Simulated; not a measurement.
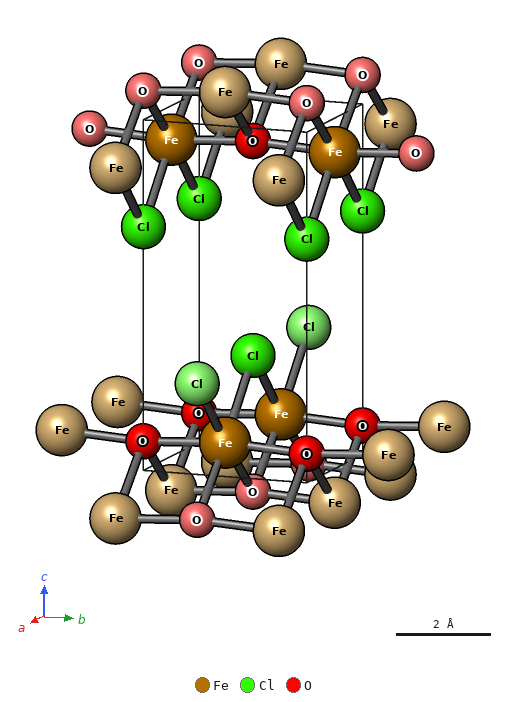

Figure 1. The structure as given in the input (ball-and-stick view of the cell of the calculation, seen slightly off an axis; neighbours outside the cell are drawn fainter).

Single-point calculation of FeClO (part 1 of 2)

The run: single-point calculation of FeClO (Pmmn, 6 atoms in the cell). Method and program: DFT PBE+U, scalar-relativistic, plane waves, PAW, Ueff = 5.3 eV on Fe d, spin-polarised.

The structure derives from an entry of the Crystallography Open Database. Figures and captions count atoms from 1; the log counts them from 0 in places.

The program's output
```
Fe: projections on atomic orbitals take those of the free atom [Ne] 3s2 3p6 3d6 4s2, of charge +0.00 (hamiltonian.pseudopotentials.projection_atoms); the dataset's partial waves leave at most 1.1e-6 of an orbital's norm unspanned inside its sphere
Cl: projections on atomic orbitals take those of the free atom [Ne] 3s2 3p5, of charge +0.00 (hamiltonian.pseudopotentials.projection_atoms); the dataset's partial waves leave at most 2.1e-7 of an orbital's norm unspanned inside its sphere
O: projections on atomic orbitals take those of the free atom [He] 2s2 2p4, of charge +0.00 (hamiltonian.pseudopotentials.projection_atoms); the dataset's partial waves leave at most 1.9e-8 of an orbital's norm unspanned inside its sphere
Engine: dft, x86_64-unknown-linux-gnu
Pseudopotentials: kind: paw
Pseudopotential: Fe, paw, valence charge 16, recommended cutoff 420 eV (normal), Fe.paw
Pseudopotential: Cl, paw, valence charge 7, recommended cutoff 420 eV (normal), Cl.paw
Pseudopotential: O, paw, valence charge 6, recommended cutoff 420 eV (normal), O.paw
Functional definition: PBE
  parameter kappa = 0.804
  parameter beta = 0.06672455060314922
  exchange = pbe_x(kappa = kappa, mu = beta*pi^2/3)
  correlation = pbe_c(beta = beta)
Crystal: 6 atoms, lattice volume = 94.669 Å³
Basis set: ecut = 420 eV, 1847 PW (Γ), exchange–correlation on 48×54×108 points (8 copies of the dense FFT grid, shifted against one another)
Bands: 40, of which v1, the nominal top of the filled ones, is band 29 counted from 1 (28 counted from 0)
Symmetry: 8 space group operations
Space group: Pmmn (ITA 59), of the structure as read, at distance tolerance 4.6e-5 Å
Magnetic group: BNS 59.405 (UNI 503), of the structure as read, at distance tolerance 4.6e-5 Å
k-points: 75 of 256
Non-local potential: Fe, projectors of the file, l = 0: 3, l = 1: 2, l = 2: 3, l = 3: 1
Non-local potential: Cl, projectors of the file, l = 0: 2, l = 1: 2, l = 2: 2
Non-local potential: O, projectors of the file, l = 0: 2, l = 1: 2, l = 2: 1
PAW form: soft (Blöchl's): semilocal exchange-correlation on the pseudo side does not see the compensation charge
PAW one-centre angular grid: Fe, 590 points (default); XC on 64 Gauss nodes
PAW one-centre angular grid: Cl, 110 points (default); XC on 64 Gauss nodes
PAW one-centre angular grid: O, 110 points (default); XC on 64 Gauss nodes
Initial density: superposition of atomic densities (chi_scale 0.1, normalization cell, long waves kept (reshape's long-wave potential 0.30 eV rms))
Starting moments: Σ|m| = 8 μB on 2 of 6 sites
Initial wavefunctions: pseudopotential atomic-orbital guess
Functional: x = pbe(κ = 0.804, μ = 0.2195149727645171), c = pbe(β = 0.06672455060314922)
SCF iter   1: F=—  HF=-12249.742911 eV  |F-HF|=—  |Δ(HF+E_count)|=         —  Δρ=4.54e-2 (↑4.54e-2 ↓4.20e-2)  dr2=8.17e0  dr2_m=4.23e-1  M=8.939 μB ∫|m|=8.939 μB  β_m=1.00  ethr=3.10e-3  ⟨swp⟩=6.3  Hψ=24254  notcnv=0  defer=35
preconditioner: auto → Kerker (q_TF=auto, 2.514 Å⁻¹)  [metal: Δε(μ)=0.003 eV  Ē_g=12.392 eV  σ=0.050 eV  W_gap=0.03  n_scr=22 (ndim 8)  ℏωp=24.7 eV  f_vac=0.146  D(μ)=5.13/eV (n_scr^D=54)]
spin=Collinear: Kerker preconditioning applied to the charge; magnetization (m = ρ↑ − ρ↓) channel mixes plain (no charge-response kernel on spin).
SCF iter   2: F=—  HF=-12249.772862 eV  |F-HF|=—  |Δ(HF+E_count)|=   3.00e-2  Δρ=4.39e-2 (↑3.38e-2 ↓4.39e-2)  dr2=1.39e0  dr2_m=1.03e0  M=9.995 μB ∫|m|=9.995 μB  β_m=1.00  ethr=3.10e-3  ⟨swp⟩=3.1  Hψ=12047  notcnv=0  defer=586
preconditioner: auto → Resta (q_TF=auto, 2.514 Å⁻¹)  ε∞=4.9  [insulator: Δε(μ)=0.095 eV  Ē_g=12.560 eV  σ=0.050 eV  W_gap=0.79  n_scr=22 (ndim 8)  ℏωp=24.7 eV  f_vac=0.141  D(μ)=0.29/eV (n_scr^D=0)  ε∞_Penn≈4.9]
spin=Collinear: Resta preconditioning applied to the charge; magnetization (m = ρ↑ − ρ↓) channel mixes plain (no charge-response kernel on spin).
SCF iter   3: F=—  HF=-12249.575173 eV  |F-HF|=—  |Δ(HF+E_count)|=   1.98e-1  Δρ=1.31e-2 (↑1.25e-2 ↓1.31e-2)  dr2=5.14e-1  dr2_m=6.23e-3  M=10.000 μB ∫|m|=10.002 μB  β_m=1.00  ethr=2.39e-3  ⟨swp⟩=2.3  Hψ=8341  notcnv=0  defer=583
SCF iter   4: F=—  HF=-12249.964460 eV  |F-HF|=—  |Δ(HF+E_count)|=   3.89e-1  Δρ=7.07e-3 (↑5.73e-3 ↓7.07e-3)  dr2=8.97e-2  dr2_m=2.35e-3  M=10.000 μB ∫|m|=10.002 μB  β_m=0.30  ethr=8.86e-4  ⟨swp⟩=2.3  Hψ=9496  notcnv=0  defer=583
SCF iter   5: F=—  HF=-12250.190216 eV  |F-HF|=—  |Δ(HF+E_count)|=   2.26e-1  Δρ=3.98e-3 (↑2.17e-3 ↓3.98e-3)  dr2=2.30e-2  dr2_m=3.40e-3  M=10.000 μB ∫|m|=10.002 μB  β_m=1.00  ethr=1.55e-4  ⟨swp⟩=2.2  Hψ=11592  notcnv=0  defer=582
SCF iter   6: F=—  HF=-12250.286328 eV  |F-HF|=—  |Δ(HF+E_count)|=   9.61e-2  Δρ=1.40e-3 (↑1.34e-3 ↓1.40e-3)  dr2=6.56e-3  dr2_m=1.81e-4  M=10.000 μB ∫|m|=10.002 μB  β_m=0.30  ethr=3.96e-5  ⟨swp⟩=2.3  Hψ=9518  notcnv=0  defer=582
SCF iter   7: F=—  HF=-12250.348804 eV  |F-HF|=—  |Δ(HF+E_count)|=   6.25e-2  Δρ=1.23e-3 (↑7.99e-4 ↓1.23e-3)  dr2=1.22e-3  dr2_m=4.28e-4  M=10.000 μB ∫|m|=10.002 μB  β_m=0.30  ethr=1.13e-5  ⟨swp⟩=2.0  Hψ=9373  notcnv=0  defer=582
Mixer restart at iter 7: flushing history
spin-set hold released at iteration 7 (site moments contracting): the magnetisation degrees of freedom join the quasi-Newton model from the next iteration; the mixer history was flushed
SCF iter   8: F=—  HF=-12250.380096 eV  |F-HF|=—  |Δ(HF+E_count)|=   3.13e-2  Δρ=7.77e-4 (↑5.98e-4 ↓7.77e-4)  dr2=3.28e-4  dr2_m=2.61e-4  M=10.000 μB ∫|m|=10.002 μB  β_m=0.65  ethr=2.11e-6  ⟨swp⟩=2.1  Hψ=10059  notcnv=0  defer=582
SCF iter   9: F=—  HF=-12250.416243 eV  |F-HF|=—  |Δ(HF+E_count)|=   3.61e-2  Δρ=1.83e-3 (↑8.61e-4 ↓1.83e-3)  dr2=4.94e-3  dr2_m=3.04e-4  M=10.000 μB ∫|m|=10.002 μB  β_m=0.52  ethr=5.66e-7  ⟨swp⟩=3.1  Hψ=13406  notcnv=0  defer=582
SCF iter  10: F=—  HF=-12250.415504 eV  |F-HF|=—  |Δ(HF+E_count)|=   7.39e-4  Δρ=4.63e-4 (↑1.26e-4 ↓4.63e-4)  dr2=8.53e-5  dr2_m=4.84e-5  M=10.000 μB ∫|m|=10.002 μB  β_m=0.76  ethr=5.66e-7  ⟨swp⟩=2.0  Hψ=11245  notcnv=0  defer=581
SCF iter  11: F=—  HF=-12250.415848 eV  |F-HF|=—  |Δ(HF+E_count)|=   3.44e-4  Δρ=2.26e-4 (↑7.48e-5 ↓2.26e-4)  dr2=5.15e-5  dr2_m=8.93e-6  M=10.000 μB ∫|m|=10.002 μB  β_m=0.87  ethr=1.47e-7  ⟨swp⟩=2.0  Hψ=9791  notcnv=0  defer=581
SCF iter  12: F=—  HF=-12250.415867 eV  |F-HF|=—  |Δ(HF+E_count)|=   1.92e-5  Δρ=7.52e-5 (↑4.44e-5 ↓7.52e-5)  dr2=1.34e-5  dr2_m=4.38e-7  M=10.000 μB ∫|m|=10.002 μB  β_m=0.76  ethr=8.88e-8  ⟨swp⟩=2.0  Hψ=8585  notcnv=0  defer=581
SCF iter  13: F=—  HF=-12250.415864 eV  |F-HF|=—  |Δ(HF+E_count)|=   2.57e-6  Δρ=1.77e-5 (↑1.77e-5 ↓1.14e-5)  dr2=3.48e-7  dr2_m=7.90e-8  M=10.000 μB ∫|m|=10.002 μB  β_m=0.88  ethr=2.32e-8  ⟨swp⟩=2.0  Hψ=8470  notcnv=0  defer=581
iter 14 met the thresholds in force, and the SCF goes on: an eigenvalue changes by 0.19 meV, over its tolerance of 0.07 meV (output.eigenvalues, Limitations)
SCF iter  14: F=-12250.415864 eV  HF=-12250.415864 eV  |F-HF|=1.88e-9  |Δ(HF+E_count)|=   1.28e-7  Δρ=5.60e-6 (↑1.77e-6 ↓5.60e-6)  dr2=3.92e-8  dr2_m=6.16e-9  M=10.000 μB ∫|m|=10.002 μB  β_m=0.94  ethr=1.72e-10  ⟨swp⟩=11.9  Hψ=28183  notcnv=0
iter 15 met the thresholds in force, and the SCF goes on: an eigenvalue changes by 0.07 meV, over its tolerance of 0.06 meV (output.eigenvalues, Limitations)
SCF iter  15: F=-12250.415864 eV  HF=-12250.415864 eV  |F-HF|=1.27e-9  |Δ(HF+E_count)|=   1.82e-8  Δρ=1.17e-6 (↑1.17e-6 ↓1.03e-6)  dr2=4.20e-9  dr2_m=1.39e-10  M=10.000 μB ∫|m|=10.002 μB  β_m=1.00  ethr=6.76e-11  ⟨swp⟩=2.0  Hψ=17430  notcnv=0
Mixer restart at iter 15: flushing history
SCF iter  16: F=-12250.415864 eV  HF=-12250.415864 eV  |F-HF|=2.46e-8  |Δ(HF+E_count)|=   7.76e-9  Δρ=3.43e-6 (↑2.17e-6 ↓3.43e-6)  dr2=2.47e-8  dr2_m=5.87e-10  M=10.000 μB ∫|m|=10.002 μB  ethr=7.24e-12  ⟨swp⟩=2.5  Hψ=19168  notcnv=0
SCF 1 converged in 16 iterations: F = -12250.415864 eV  dr2 = 2.47e-8
  greatest PAW one-centre occupation: 1.002 electrons in one spin orbital (limit 2), on the Fe atom at site 1 (counted from 0), in its partial waves of l = 1
```

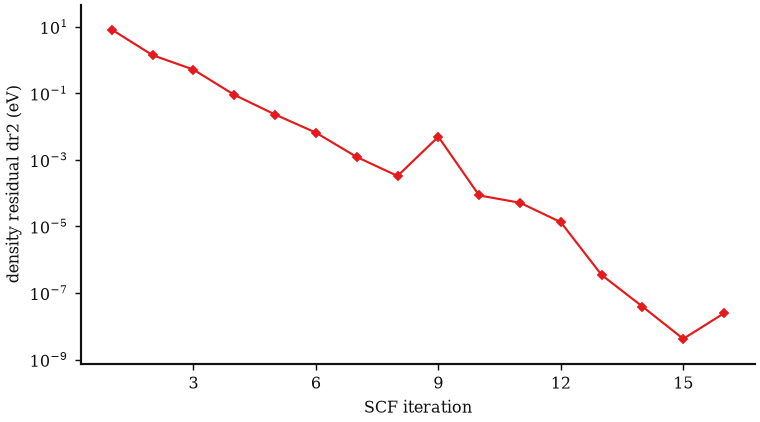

Figure 2. Convergence of the self-consistent field: density residual dr2 against the SCF iteration. The residual falls unevenly and jumps up by a factor of two or more 2 times on the way down.

```
WARN: an SCF from antiferromagnetic starting moments (-4.16, 4.16, 0.00, 0.00, 0.00, 0.00 Bohr magnetons, atom by atom) was not made, by what the run has read of turns of its moments that order reads lower: the deck asks for what bars it, or types moments that do (magnetization.spin_polarized, in the input reference, names some of the keys), or the run goes by scf.lower_state_search: light, the default, which as a rule tries one only behind a close that has lost an order of both signs, or on which an open d or half-filled 4f shell of a PAW file has lost a moment that was set nearer to Hund's than to what is left; or, under a Hubbard U, one that names an f shell that the input leaves bare beside given moments, or a larger moment for a shell of low spin that is given one. standard, with a start from the atoms, tries one behind each close (in a relaxation, ahead of its steps or at their end). To set out from that order, type those moments (crystal.atoms[].spin; where shells were raised to Hund's moment, beside crystal.symmetry.detect: false) under scf.lower_state_search: light. The bands of the close that named these starting moments, or of the one ahead of a search that led to it (under cold or Methfessel-Paxton smearing those of the Gaussian ahead of it) read a cost of -21.70 meV for the turn to them, carried on from a small turn (-21.70 by the pairs of d shells alone)
SCF converged after 16 iterations
an eigenvalue changed by more than its tolerance at an iteration that met the thresholds in force, so the SCF went on 2 times, its first undamped step at iteration 15: the last check found none over its tolerance
Magnetization: 10.0000 μB (34.0000 up, 24.0000 down)
Absolute magnetization: 10.0021 μB (∫|ρ↑−ρ↓|, with the PAW one-centre terms)
Spin contamination: 0.0086 ħ² per cell (⟨S²⟩ above its minimum at these occupations)
Per-site moments (μB) at R_I (Å): [(3.7847842869172656, 0.7746982176033532), (3.7847842869172656, 0.7746982176033532), (0.22418825470894632, 0.9455537888057982), (0.22418825470894718, 0.9455537888057984), (0.3910624314425897, 0.7746982176033532), (0.3910624314425891, 0.7746982176033532)]
Free energy (F): -12250.415864 eV
Harris-Foulkes:  -12250.415864 eV  (|F-HF|=2.46e-8)
Internal energy: -12250.415864 eV  (E = F + TS)
E sigma→0 (E₀):  -12250.415864 eV
Fermi energy:    6.932438 eV
--- Per-component energies (eV) ---
  E_band       = -930.035900
  E_kinetic    = 1349.884369
  E_local      = -11279.632866  (includes V_loc(G=0)·N_el)
  E_nonlocal   = 604.582467
  E_hartree    = 4903.432284
  E_xc         = -593.138305
  E_vxc        = -730.007341  (∫ρ·V_xc dr)
  E_hubbard    = 3.619855  (on-site DFT+U / exact-exchange correction)
  E_vhub       = -23.783032  (the Hubbard potential's part of the band-sum identity)
  E_paw        = -4367.354177  (= ΣΔE_a)
  E_vpaw       = -657.945860  (= ΣTr[D̂ρ^β])
  E_aug_tail   = 0.007002  (compensation charges beyond the density's cutoff)
  E_ewald      = -2871.816492
  E_smearing   = -0.000000  (= −TS)
  E_closure    = -0.000000  (closes the sum)
  Σ components = -12250.415864   (vs F -12250.415864, Δ=0.00e0)
--- Forces (eV/Å), atoms counted from 1 ---
  atom   1  Fe     0.00000000     0.00000000     0.54208455
  atom   2  Fe     0.00000000     0.00000000    -0.54208455
  atom   3  Cl     0.00000000     0.00000000     1.79246095
  atom   4  Cl     0.00000000     0.00000000    -1.79246095
  atom   5  O      0.00000000     0.00000000     1.15391286
  atom   6  O      0.00000000     0.00000000    -1.15391286
  max |Σ_I F_I| component: 0.00e0 eV/Å
```

Cost: the run behind this (6 atoms in its input) took 77 s of wall time on 2 threads of Intel Xeon Platinum 8259CL (Skylake/Cascade Lake), with a peak memory of 0.89 GiB. The command was `dft run input.yaml --threads 2 --pin off --max-ram 4096MiB --backend cpu --events-out ev --progress --plain --runs-dir out`. The host was shared, and the program was a development build.
